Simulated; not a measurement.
# Li3Sb: molecular dynamics (part 1 of 2)

System: Li3Sb (Fm-3m, 4 atoms in the cell).
Method: DFT, PBE, PAW with the program's default frozen-core files, scalar-relativistic, no spin polarisation.

The structure derives from an entry of the Crystallography Open Database. It belongs to a series of runs on one base structure; here: 20 steps of 3.0 fs from 800 K. Figures and captions count atoms from 1; the log counts them from 0 in places.

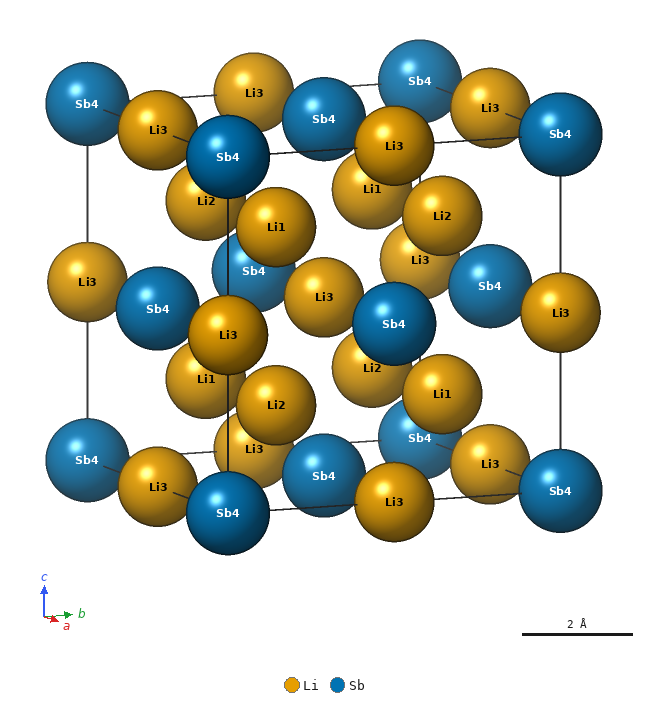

Fig. 1: The input geometry (spheres-only view of the cell 4 times as large as that of the calculation, set on its symmetry axes, seen slightly off an axis; atoms are numbered from 1 in the order of the input). An atom can appear more than once, as a periodic image.

**Input file**
```yaml
crystal:
  lattice:
    - [0.0, 3.2865, 3.2865]
    - [3.2865, 0.0, 3.2865]
    - [3.2865, 3.2865, 0.0]
  atoms:
    - { symbol: Li, position: [0.25, 0.25, 0.25] }
    - { symbol: Li, position: [0.75, 0.75, 0.75] }
    - { symbol: Li, position: [0.5, 0.5, 0.5] }
    - { symbol: Sb, position: [0.0, 0.0, 0.0] }
kpoints:
  mp_grid: { grid: [5, 5, 5] }
scf:
  occupations: { method: fermi_dirac, width: 0.08 }
hamiltonian:
  xc: pbe
  pseudopotentials: { kind: paw }
output:
  forces: true
  stress: true
md:
  timestep: 3.0
  n_steps: 20
  ensemble: nve
  temperature: 800
  initial_velocities: maxwell_boltzmann
  seed: 900555
```

Machine: 2 threads of AMD EPYC (Zen 5), 32 GiB of memory available, shared host.

Command:
```bash
dft run input.yaml --threads 2 --pin off --max-ram 6144MiB --backend cpu --events-out ev --progress --plain --runs-dir out
```

**Output**
```
Warning: md: disabling space-group detection — thermal motion breaks the input geometry's symmetry, so no spatial operation reduces the k-mesh or symmetrises the density; time reversal is kept, so that k and −k are solved as one point where they differ and the mesh holds both, and exact exchange and, on two spinor components, a DFT+U term hold to it where the run has them: on two components no moment then forms, and a state that bears one, which a typed moment (crystal.atoms[].spin; refused beside efield: under a hybrid functional) reaches, can lie lower, under hf by electronvolts; crystal.symmetry.detect: false (a key that needs symmetry detection or time reversal refuses this as the deck is read) with time_reversal: false beside it drops time reversal too
Warning: output.stress: scf.convergence.dr2_threshold = 4e-9 eV (the default of an md: trajectory) is looser than the 4e-10 eV advised for a printed stress (1e-10 eV for each atom of the cell: 4). What an SCF threshold leaves in a stress goes as its square root, and in the free energy as the threshold itself, and one threshold admits the most on a small cell: of the crystals measured, under no hybrid functional and no lock of the moments, on runs that ended without the residual-converged pass, on stresses that held no estimate of that error, the worst erred by over 100 MPa in a component at 1e-7 eV an atom and by under 5 at 1e-10. Set scf.convergence.dr2_threshold to 4e-10 eV or tighter. The threshold is an SCF's pass mark: one that does not reach it within its budget of iterations ends unconverged, or closes short of it on a stop that the run arms, and scf.convergence.dr2_threshold's page says what that costs each kind of run
Engine: dft, x86_64-unknown-linux-gnu
Pseudopotentials: kind: paw
Pseudopotential: Li, paw, valence charge 3, recommended cutoff 420 eV (normal), Li.paw
Pseudopotential: Sb, paw, valence charge 15, recommended cutoff 420 eV (normal), Sb.paw
Functional definition: PBE
  parameter kappa = 0.804
  parameter beta = 0.06672455060314922
  exchange = pbe_x(kappa = kappa, mu = beta*pi^2/3)
  correlation = pbe_c(beta = beta)
Crystal: 4 atoms, lattice volume = 70.996 Å³
Basis set: ecut = 420 eV, 1411 PW (Γ), exchange–correlation on 64×64×64 points (8 copies of the dense FFT grid, shifted against one another)
Bands: 16, of which v1, the nominal top of the filled ones, is band 12 counted from 1 (11 counted from 0)
Symmetry: 1 space group operations
k-points: 63 of 125 (time reversal used)
Non-local potential: Li, projectors of the file, l = 0: 3, l = 1: 2, l = 2: 1
Non-local potential: Sb, projectors of the file, l = 0: 2, l = 1: 2, l = 2: 2, l = 3: 2
PAW form: soft (Blöchl's): semilocal exchange-correlation on the pseudo side does not see the compensation charge
PAW one-centre angular grid: Li, 110 points (default); XC on 64 Gauss nodes
PAW one-centre angular grid: Sb, 590 points (default); XC on 64 Gauss nodes
Initial density: superposition of atomic densities (neutral atoms: chi_scale 0, normalization atom), corrected by the library's trained network
Initial wavefunctions: pseudopotential atomic-orbital guess
Functional: x = pbe(κ = 0.804, μ = 0.2195149727645171), c = pbe(β = 0.06672455060314922)
SCF iter   1: F=—  HF=-7101.107597 eV  |F-HF|=—  |Δ(HF+E_count)|=         —  Δρ=2.25e-3  dr2=8.34e-3  ethr=1.77e-3  ⟨swp⟩=6.2  Hψ=5302  notcnv=0
preconditioner: auto → none  [insulator: Δε(μ)=0.834 eV  Ē_g=7.387 eV  σ=0.080 eV  W_gap=0.99  n_scr=14 (ndim 8)  ℏωp=12.5 eV  f_vac=0.000  D(μ)=0.01/eV (n_scr^D=0)  ε∞_Penn≈3.8]
SCF iter   2: F=—  HF=-7101.103706 eV  |F-HF|=—  |Δ(HF+E_count)|=   3.89e-3  Δρ=7.44e-4  dr2=5.27e-4  ethr=3.47e-5  ⟨swp⟩=2.0  Hψ=1676  notcnv=0
SCF iter   3: F=—  HF=-7101.103733 eV  |F-HF|=—  |Δ(HF+E_count)|=   2.76e-5  Δρ=2.32e-4  dr2=3.45e-5  ethr=2.19e-6  ⟨swp⟩=2.0  Hψ=1260  notcnv=0
SCF iter   4: F=—  HF=-7101.103784 eV  |F-HF|=—  |Δ(HF+E_count)|=   5.05e-5  Δρ=2.45e-4  dr2=7.35e-5  ethr=1.44e-7  ⟨swp⟩=2.7  Hψ=1632  notcnv=0
SCF iter   5: F=—  HF=-7101.103752 eV  |F-HF|=—  |Δ(HF+E_count)|=   3.14e-5  Δρ=6.74e-5  dr2=6.62e-6  ethr=1.44e-7  ⟨swp⟩=2.0  Hψ=1575  notcnv=0
SCF iter   6: F=—  HF=-7101.103749 eV  |F-HF|=—  |Δ(HF+E_count)|=   3.47e-6  Δρ=1.05e-5  dr2=1.62e-7  ethr=2.76e-8  ⟨swp⟩=2.0  Hψ=1575  notcnv=0
SCF iter   7: F=—  HF=-7101.103748 eV  |F-HF|=—  |Δ(HF+E_count)|=   1.08e-6  Δρ=8.67e-7  dr2=1.18e-9  ethr=1.67e-11  ⟨swp⟩=3.9  Hψ=4249  notcnv=0
SCF iter   8: F=-7101.103748 eV  HF=-7101.103748 eV  |F-HF|=3.46e-11  |Δ(HF+E_count)|=  5.25e-10  Δρ=1.70e-7  dr2=3.69e-11  ethr=4.93e-12  ⟨swp⟩=2.7  Hψ=3153  notcnv=0
SCF 1 converged in 8 iterations: F = -7101.103748 eV  dr2 = 3.69e-11
  greatest PAW one-centre occupation: 1.000 electrons in one spin orbital (limit 2), on the Li atom at site 1 (counted from 0), in its partial waves of l = 0
md step     0: t =     0.00 fs  T =   800.0 K  F+E_penalty+E_count = -7101.10374789 eV  E_kin = 0.310224 eV  conserved = -7100.79352389 eV  P_inst = 0.2938 GPa  (8 SCF iters)
Initial density: handed on by an earlier stage of this run
Initial wavefunctions: those handed on with the density
iter 1 solved again at ethr=2.21e-5 eV; its pass at ethr=3.10e-3 eV (dr2=5.31e-3 eV) is discarded
SCF iter   1: F=—  HF=-7101.095897 eV  |F-HF|=—  |Δ(HF+E_count)|=         —  Δρ=2.26e-3  dr2=5.39e-3  ethr=2.21e-5  ⟨swp⟩=1.0  Hψ=6471  notcnv=0
preconditioner: auto → none  [insulator: Δε(μ)=0.813 eV  Ē_g=7.417 eV  σ=0.080 eV  W_gap=0.99  n_scr=14 (ndim 8)  ℏωp=12.5 eV  f_vac=0.000  D(μ)=0.01/eV (n_scr^D=0)  ε∞_Penn≈3.8]
SCF iter   2: F=—  HF=-7101.094213 eV  |F-HF|=—  |Δ(HF+E_count)|=   1.68e-3  Δρ=8.46e-4  dr2=4.79e-4  ethr=2.21e-5  ⟨swp⟩=2.1  Hψ=1220  notcnv=0
SCF iter   3: F=—  HF=-7101.094151 eV  |F-HF|=—  |Δ(HF+E_count)|=   6.27e-5  Δρ=1.86e-4  dr2=1.37e-5  ethr=2.00e-6  ⟨swp⟩=2.0  Hψ=1251  notcnv=0
SCF iter   4: F=—  HF=-7101.094163 eV  |F-HF|=—  |Δ(HF+E_count)|=   1.26e-5  Δρ=6.99e-5  dr2=1.44e-6  ethr=5.72e-8  ⟨swp⟩=2.0  Hψ=1575  notcnv=0
SCF iter   5: F=—  HF=-7101.094166 eV  |F-HF|=—  |Δ(HF+E_count)|=   2.71e-6  Δρ=1.44e-5  dr2=5.48e-8  ethr=5.98e-9  ⟨swp⟩=2.8  Hψ=1670  notcnv=0
SCF iter   6: F=-7101.094166 eV  HF=-7101.094166 eV  |F-HF|=6.15e-10  |Δ(HF+E_count)|=   7.59e-8  Δρ=1.61e-6  dr2=9.64e-10  ethr=1.67e-11  ⟨swp⟩=5.1  Hψ=3420  notcnv=0
SCF 2 converged in 6 iterations: F = -7101.094166 eV  dr2 = 9.64e-10
md step     1: t =     3.00 fs  T =   775.3 K  F+E_penalty+E_count = -7101.09416597 eV  E_kin = 0.300651 eV  conserved = -7100.79351495 eV  P_inst = 0.3161 GPa  (6 SCF iters)
[... from here on the SCF iterations and repeated set-up lines of each step are left out, up to the last step ...]
SCF 3 converged in 6 iterations: F = -7101.066084 eV  dr2 = 7.64e-10
md step     2: t =     6.00 fs  T =   703.3 K  F+E_penalty+E_count = -7101.06608366 eV  E_kin = 0.272717 eV  conserved = -7100.79336638 eV  P_inst = 0.3822 GPa  (6 SCF iters)
SCF 4 converged in 6 iterations: F = -7101.022298 eV  dr2 = 8.35e-10
md step     3: t =     9.00 fs  T =   591.2 K  F+E_penalty+E_count = -7101.02229775 eV  E_kin = 0.229239 eV  conserved = -7100.79305898 eV  P_inst = 0.4858 GPa  (6 SCF iters)
SCF 5 converged in 6 iterations: F = -7100.968151 eV  dr2 = 9.95e-10
md step     4: t =    12.00 fs  T =   452.7 K  F+E_penalty+E_count = -7100.96815082 eV  E_kin = 0.175554 eV  conserved = -7100.79259657 eV  P_inst = 0.6140 GPa  (6 SCF iters)
SCF 6 converged in 5 iterations: F = -7100.911348 eV  dr2 = 9.82e-11
md step     5: t =    15.00 fs  T =   307.7 K  F+E_penalty+E_count = -7100.91134810 eV  E_kin = 0.119316 eV  conserved = -7100.79203192 eV  P_inst = 0.7489 GPa  (5 SCF iters)
SCF 7 converged in 3 iterations: F = -7100.861033 eV  dr2 = 2.94e-9
md step     6: t =    18.00 fs  T =   179.4 K  F+E_penalty+E_count = -7100.86103300 eV  E_kin = 0.069555 eV  conserved = -7100.79147764 eV  P_inst = 0.8698 GPa  (3 SCF iters)
SCF 8 converged in 3 iterations: F = -7100.826010 eV  dr2 = 1.02e-9
md step     7: t =    21.00 fs  T =    90.1 K  F+E_penalty+E_count = -7100.82601036 eV  E_kin = 0.034930 eV  conserved = -7100.79108048 eV  P_inst = 0.9577 GPa  (3 SCF iters)
SCF 9 converged in 3 iterations: F = -7100.812519 eV  dr2 = 1.15e-9
md step     8: t =    24.00 fs  T =    55.6 K  F+E_penalty+E_count = -7100.81251944 eV  E_kin = 0.021558 eV  conserved = -7100.79096107 eV  P_inst = 0.9998 GPa  (3 SCF iters)
SCF 10 converged in 3 iterations: F = -7100.822436 eV  dr2 = 8.49e-10
md step     9: t =    27.00 fs  T =    80.7 K  F+E_penalty+E_count = -7100.82243598 eV  E_kin = 0.031283 eV  conserved = -7100.79115300 eV  P_inst = 0.9926 GPa  (3 SCF iters)
SCF 11 converged in 6 iterations: F = -7100.852771 eV  dr2 = 3.48e-10
md step    10: t =    30.00 fs  T =   157.8 K  F+E_penalty+E_count = -7100.85277079 eV  E_kin = 0.061185 eV  conserved = -7100.79158569 eV  P_inst = 0.9428 GPa  (6 SCF iters)
SCF 12 converged in 4 iterations: F = -7100.896712 eV  dr2 = 7.25e-10
md step    11: t =    33.00 fs  T =   269.7 K  F+E_penalty+E_count = -7100.89671185 eV  E_kin = 0.104588 eV  conserved = -7100.79212338 eV  P_inst = 0.8645 GPa  (4 SCF iters)
SCF 13 converged in 3 iterations: F = -7100.945660 eV  dr2 = 1.58e-9
md step    12: t =    36.00 fs  T =   394.6 K  F+E_penalty+E_count = -7100.94565953 eV  E_kin = 0.153031 eV  conserved = -7100.79262902 eV  P_inst = 0.7760 GPa  (3 SCF iters)
SCF 14 converged in 3 iterations: F = -7100.991329 eV  dr2 = 2.09e-9
md step    13: t =    39.00 fs  T =   511.4 K  F+E_penalty+E_count = -7100.99132883 eV  E_kin = 0.198317 eV  conserved = -7100.79301211 eV  P_inst = 0.6945 GPa  (3 SCF iters)
SCF 15 converged in 3 iterations: F = -7101.027213 eV  dr2 = 2.22e-9
md step    14: t =    42.00 fs  T =   603.4 K  F+E_penalty+E_count = -7101.02721301 eV  E_kin = 0.233973 eV  conserved = -7100.79323952 eV  P_inst = 0.6340 GPa  (3 SCF iters)
SCF 16 converged in 3 iterations: F = -7101.049208 eV  dr2 = 1.82e-9
md step    15: t =    45.00 fs  T =   659.9 K  F+E_penalty+E_count = -7101.04920754 eV  E_kin = 0.255888 eV  conserved = -7100.79331936 eV  P_inst = 0.6028 GPa  (3 SCF iters)
SCF 17 converged in 4 iterations: F = -7101.055594 eV  dr2 = 3.40e-10
md step    16: t =    48.00 fs  T =   676.5 K  F+E_penalty+E_count = -7101.05559393 eV  E_kin = 0.262317 eV  conserved = -7100.79327684 eV  P_inst = 0.6041 GPa  (4 SCF iters)
SCF 18 converged in 4 iterations: F = -7101.046721 eV  dr2 = 3.81e-10
md step    17: t =    51.00 fs  T =   653.9 K  F+E_penalty+E_count = -7101.04672051 eV  E_kin = 0.253584 eV  conserved = -7100.79313647 eV  P_inst = 0.6360 GPa  (4 SCF iters)
SCF 19 converged in 4 iterations: F = -7101.024642 eV  dr2 = 2.17e-10
md step    18: t =    54.00 fs  T =   597.6 K  F+E_penalty+E_count = -7101.02464242 eV  E_kin = 0.231726 eV  conserved = -7100.79291643 eV  P_inst = 0.6924 GPa  (4 SCF iters)
SCF 20 converged in 4 iterations: F = -7100.992815 eV  dr2 = 2.08e-10
md step    19: t =    57.00 fs  T =   516.2 K  F+E_penalty+E_count = -7100.99281478 eV  E_kin = 0.200182 eV  conserved = -7100.79263323 eV  P_inst = 0.7639 GPa  (4 SCF iters)
iter 1 solved again at ethr=1.24e-5 eV; its pass at ethr=3.10e-3 eV (dr2=2.98e-3 eV) is discarded
SCF iter   1: F=—  HF=-7100.956675 eV  |F-HF|=—  |Δ(HF+E_count)|=         —  Δρ=1.76e-3  dr2=3.02e-3  ethr=1.24e-5  ⟨swp⟩=1.0  Hψ=6686  notcnv=0
preconditioner: auto → none  [insulator: Δε(μ)=0.709 eV  Ē_g=7.397 eV  σ=0.080 eV  W_gap=0.97  n_scr=14 (ndim 8)  ℏωp=12.5 eV  f_vac=0.000  D(μ)=0.01/eV (n_scr^D=0)  ε∞_Penn≈3.8]
SCF iter   2: F=—  HF=-7100.955787 eV  |F-HF|=—  |Δ(HF+E_count)|=   8.89e-4  Δρ=6.78e-4  dr2=2.82e-4  ethr=1.24e-5  ⟨swp⟩=2.1  Hψ=1204  notcnv=0
SCF iter   3: F=—  HF=-7100.955761 eV  |F-HF|=—  |Δ(HF+E_count)|=   2.55e-5  Δρ=1.44e-4  dr2=8.07e-6  ethr=1.17e-6  ⟨swp⟩=2.0  Hψ=1249  notcnv=0
SCF iter   4: F=—  HF=-7100.955774 eV  |F-HF|=—  |Δ(HF+E_count)|=   1.22e-5  Δρ=5.17e-5  dr2=9.24e-7  ethr=3.36e-8  ⟨swp⟩=2.0  Hψ=1575  notcnv=0
SCF iter   5: F=—  HF=-7100.955773 eV  |F-HF|=—  |Δ(HF+E_count)|=   9.36e-7  Δρ=1.01e-5  dr2=2.89e-8  ethr=3.85e-9  ⟨swp⟩=2.8  Hψ=1751  notcnv=0
SCF iter   6: F=-7100.955773 eV  HF=-7100.955773 eV  |F-HF|=3.02e-10  |Δ(HF+E_count)|=   3.55e-8  Δρ=1.09e-6  dr2=4.79e-10  ethr=1.67e-11  ⟨swp⟩=4.9  Hψ=3190  notcnv=0
SCF 21 converged in 6 iterations: F = -7100.955773 eV  dr2 = 4.79e-10
md step    20: t =    60.00 fs  T =   421.5 K  F+E_penalty+E_count = -7100.95577262 eV  E_kin = 0.163460 eV  conserved = -7100.79231291 eV  P_inst = 0.8391 GPa  (6 SCF iters)
```

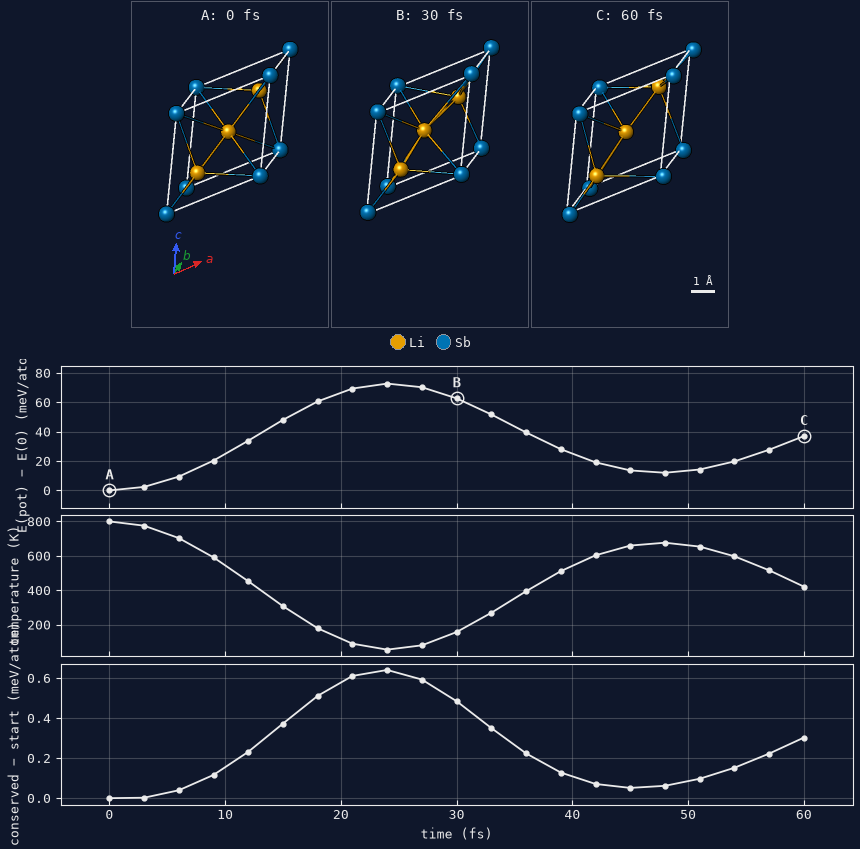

Fig. 2: Frames of the molecular dynamics (ball-and-stick, reduced simulation cell, seen slightly off an axis) above the curves, on which the letters mark them. The trajectory kept here has 21 frames over 60 fs. The temperature starts at 800 K, ranges from 56 to 800 K and averages 497 K over the second half. The potential energy ends 37.0 meV/atom above its first value. The conserved quantity stays within 0.64 meV/atom. With the common drift removed, the root-mean-square displacement is 0.16 Å.

```
SCF converged after 6 iterations
Free energy (F): -7100.955773 eV
Harris-Foulkes:  -7100.955773 eV  (|F-HF|=3.02e-10)
Internal energy: -7100.955353 eV  (E = F + TS)
E sigma→0 (E₀):  -7100.955563 eV
Entropy (-TS):   -0.000420 eV (-0.105 meV/atom)
Fermi energy:    5.887845 eV
--- Per-component energies (eV) ---
  E_band       = -455.108785
  E_kinetic    = 274.430886
  E_local      = -2177.657257  (includes V_loc(G=0)·N_el)
  E_nonlocal   = 263.951174
  E_hartree    = 929.790576
  E_xc         = -171.410943
  E_vxc        = -138.937319  (∫ρ·V_xc dr)
  E_paw        = -4640.528667  (= ΣΔE_a)
  E_vpaw       = -536.477623  (= ΣTr[D̂ρ^β])
  E_aug_tail   = 0.000026  (compensation charges beyond the density's cutoff)
  E_ewald      = -1579.531147
  E_smearing   = -0.000420  (= −TS)
  E_closure    = -0.000000  (closes the sum)
  Σ components = -7100.955773   (vs F -7100.955773, Δ=0.00e0)
--- Forces (eV/Å), atoms counted from 1 ---
  atom   1  Li     0.35008512     0.39310012     0.28488051
  atom   2  Li    -0.04026144    -0.31738257     0.44787908
  atom   3  Li    -0.08192229     0.09341471    -0.04743732
  atom   4  Sb    -0.22790169    -0.16913966    -0.68530091
  max |Σ_I F_I| component: 2.14e-5 eV/Å
--- Stress (GPa, compression-positive) ---
        0.571747       0.195699      -0.355581
        0.195698       0.616514      -0.029369
       -0.355581      -0.029369       0.345258
  P = ⅓ Tr σ = 0.5112 GPa (5.112 kbar)
--- MD trajectory: 20 steps, t = 0.0 → 60.0 fs ---
  final state: T = 421.5 K   F+E_penalty+E_count = -7100.95577262 eV   E_kin = 0.163460 eV
  conserved energy: peak-to-peak 2.563e-3 eV (6.407e-4 eV/atom) over 60.0 fs
```

The run behind this (4 atoms in its input) took 19 s of wall time on 2 threads of AMD EPYC 9R45 (Zen 5). The machine was shared with other jobs. The program was a development build.
